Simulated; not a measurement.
Mo: single-point calculation

- system: Mo (Im-3m, 1 atom in the cell)
- method: DFT LDA, scalar-relativistic, plane waves, PAW, PAW set soft_1, no spin polarisation

The structure derives from an entry of the Crystallography Open Database. Figures and captions count atoms from 1; the log counts them from 0 in places.

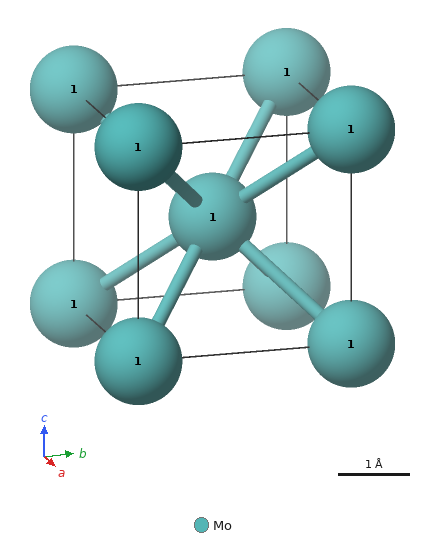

The structure (ball-and-stick view of the cell 2 times as large as that of the calculation, set on its symmetry axes, seen slightly off an axis; atoms are numbered from 1 in the order of the input). An atom can appear more than once, as a periodic image.

Key numbers

```tsv
quantity	value
outcome	converged
space group (tolerance 0.01 Å)	Im-3m (229)
electrons treated	14
free energy	−4842.8540 eV
Fermi energy	20.862 eV
gap on the k-point mesh	none (metallic)
pressure	−7.53 GPa
largest force (length of the vector)	under 0.001 eV/Å
hardware	1 thread of Intel Xeon (Sapphire Rapids), 32 GiB of memory available, shared host
peak memory	0.28 GiB
```

Warnings of the run: the PAW datasets were made with another functional. The cell is under a tension of 7.5 GPa at this level, so it is not at its equilibrium volume.

The input
```yaml
crystal:
  lattice:
    - [-1.571, 1.571, 1.571]
    - [1.571, -1.571, 1.571]
    - [1.571, 1.571, -1.571]
  atoms:
    - { symbol: Mo, position: [0.0, 0.0, 0.0] }
basis:
  ecutwfc: 420
kpoints:
  mp_grid: { grid: [8, 8, 8] }
hamiltonian:
  xc: lda
  pseudopotentials: { kind: paw, paw: { folder: soft_1 } }
scf:
  occupations: { method: gaussian, width: 0.1 }
output:
  forces: true
  stress: true
  eigenvalues: true
```

Launched with:
```bash
dft run input.yaml --threads 1 --pin off --max-ram 3072MiB --backend cpu --events-out ev --progress --plain --runs-dir out
```

What the program printed
```
Warning: [file] the record states the generating functional pbe (its physics header spells it `PBE`), which answers neither for hamiltonian.xc's functional nor for the lda family's — results may be inconsistent (PPs are generated against a specific XC)
Engine: dft, x86_64-unknown-linux-gnu
Pseudopotentials: kind: paw
Pseudopotential: Mo, paw, valence charge 14, recommended cutoff 420 eV (normal), [file]
Functional definition: SPW92
  exchange = slater_x
  correlation = pw_c
Crystal: 1 atoms, lattice volume = 15.509 Å³
Basis set: ecut = 420 eV, 321 PW (Γ)
Bands: 11, of which v1, the nominal top of the filled ones, is band 7 counted from 1 (6 counted from 0)
Symmetry: 48 space group operations
Space group: Im-3m (ITA 229), of the structure as read, at distance tolerance 2.5e-5 Å
k-points: 29 of 512
Non-local potential: Mo, projectors of the file, l = 0: 3, l = 1: 2, l = 2: 2, l = 3: 1
PAW form: soft (Blöchl's): semilocal exchange-correlation on the pseudo side does not see the compensation charge
PAW frozen core: Mo, regenerated for the run's functional, and the local potential with it (the file was generated under x = pbe(κ = 0.804, μ = 0.2195149727645171), c = pbe(β = 0.06672455060314922))
PAW one-centre angular grid: Mo, 590 points (default); XC on 64 Gauss nodes
Initial density: superposition of atomic densities (chi_scale 0.1, normalization cell)
Initial wavefunctions: pseudopotential atomic-orbital guess
Functional: x = slater, c = lda
SCF iter   1: F=—  HF=-4843.595402 eV  |F-HF|=—  |Δ(HF+E_count)|=         —  Δρ=1.11e-1  dr2=1.87e0  ethr=3.10e-3  ⟨swp⟩=5.0  Hψ=1761  notcnv=0
preconditioner: auto → none  [insulator: Δε(μ)=0.452 eV  Ē_g=8.729 eV  σ=0.100 eV  W_gap=1.00  n_scr=0 (ndim 8)  ℏωp=23.1 eV  f_vac=0.000  D(μ)=0.01/eV (n_scr^D=0)  ε∞_Penn≈8.0]
SCF iter   2: F=—  HF=-4842.871279 eV  |F-HF|=—  |Δ(HF+E_count)|=   7.24e-1  Δρ=3.25e-2  dr2=5.36e-2  ethr=3.10e-3  ⟨swp⟩=2.1  Hψ=839  notcnv=0  defer=4
SCF iter   3: F=—  HF=-4842.856508 eV  |F-HF|=—  |Δ(HF+E_count)|=   1.48e-2  Δρ=1.32e-2  dr2=8.78e-3  ethr=3.83e-4  ⟨swp⟩=1.0  Hψ=339  notcnv=0  defer=4
SCF iter   4: F=—  HF=-4842.853977 eV  |F-HF|=—  |Δ(HF+E_count)|=   2.53e-3  Δρ=4.67e-4  dr2=9.20e-6  ethr=6.27e-5  ⟨swp⟩=1.9  Hψ=428  notcnv=0  defer=4
SCF iter   5: F=—  HF=-4842.853976 eV  |F-HF|=—  |Δ(HF+E_count)|=   4.22e-7  Δρ=7.70e-5  dr2=2.92e-7  ethr=6.57e-8  ⟨swp⟩=2.1  Hψ=518  notcnv=0  defer=4
SCF iter   6: F=-4842.853976 eV  HF=-4842.853976 eV  |F-HF|=2.77e-10  |Δ(HF+E_count)|=   1.02e-7  Δρ=6.34e-6  dr2=2.28e-9  ethr=7.14e-10  ⟨swp⟩=5.4  Hψ=1442  notcnv=0
SCF 1 converged in 6 iterations: F = -4842.853976 eV  dr2 = 2.28e-9
  greatest PAW one-centre occupation: 0.998 electrons in one spin orbital (limit 2), on the Mo atom at site 0 (counted from 0), in its partial waves of l = 0
SCF converged after 6 iterations
Free energy (F): -4842.853976 eV
Harris-Foulkes:  -4842.853976 eV  (|F-HF|=2.77e-10)
Internal energy: -4842.849167 eV  (E = F + TS)
E sigma→0 (E₀):  -4842.851572 eV
Entropy (-TS):   -0.004809 eV (-4.809 meV/atom)
Fermi energy:    20.861645 eV
--- Per-component energies (eV) ---
  E_band       = -55.906727
  E_kinetic    = 422.899733
  E_local      = -769.969531  (includes V_loc(G=0)·N_el)
  E_nonlocal   = 153.020258
  E_hartree    = 260.461787
  E_xc         = -175.451001
  E_vxc        = -219.662156  (∫ρ·V_xc dr)
  E_paw        = -3099.795745  (= ΣΔE_a)
  E_vpaw       = -163.117802  (= ΣTr[D̂ρ^β])
  E_aug_tail   = 0.000041  (compensation charges beyond the density's cutoff)
  E_ewald      = -1634.487526
  E_core_change = 0.472816  (= ΣΔE_core)
  E_smearing   = -0.004809  (= −TS)
  E_closure    = 0.000000  (closes the sum)
  Σ components = -4842.853976   (vs F -4842.853976, Δ=0.00e0)
--- Forces (eV/Å), atoms counted from 1 ---
  atom   1  Mo    -0.00000000     0.00000000     0.00000000
  max |Σ_I F_I| component: 2.77e-32 eV/Å
--- Stress (GPa, compression-positive) ---
       -7.526203      -0.000000       0.000000
        0.000000      -7.526203      -0.000000
        0.000000       0.000000      -7.526203
  P = ⅓ Tr σ = -7.5262 GPa (-75.262 kbar)
--- Band table (eV; the first three rows and the last of 29) ---
  k-point 0: bands = ["-40.1649", "-13.4523", "-13.4523", "-13.4523", "13.7129", "19.5962", "19.5962", "19.5962", "22.6216", "22.6216", "35.7206"]
  k-point 1: bands = ["-40.1254", "-13.6779", "-13.5221", "-13.4541", "14.3794", "19.2291", "19.5071", "20.2466", "22.1850", "22.6410", "36.1418"]
  k-point 2: bands = ["-40.0288", "-14.2017", "-13.6869", "-13.4584", "15.6911", "18.4534", "19.4092", "22.0516", "22.0983", "22.7863", "35.7535"]
  k-point 28: bands = ["-39.6964", "-14.4480", "-14.4480", "-14.4480", "15.4707", "15.4707", "25.0311", "25.0311", "25.0311", "30.0802", "30.0802"]
```

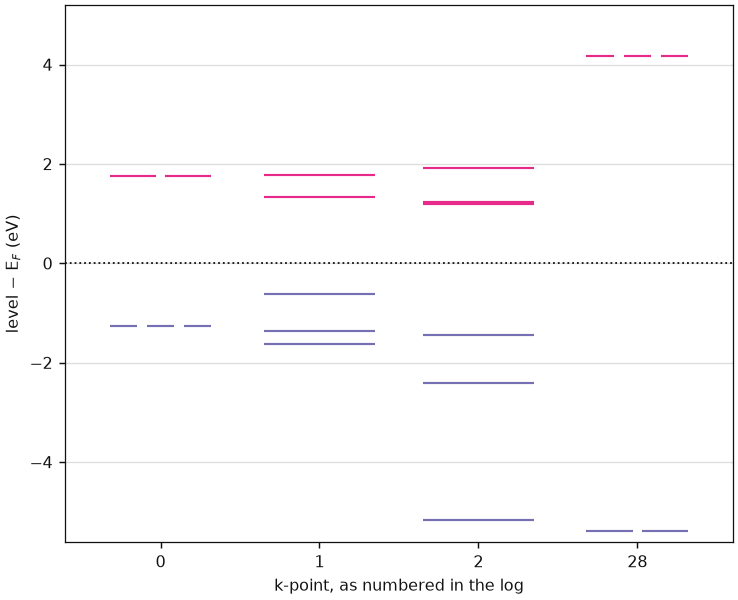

Kohn–Sham levels near the Fermi level (dotted) at the few k-points that the log prints; levels within 0.02 eV of each other stand side by side. The system is metallic on the full mesh.
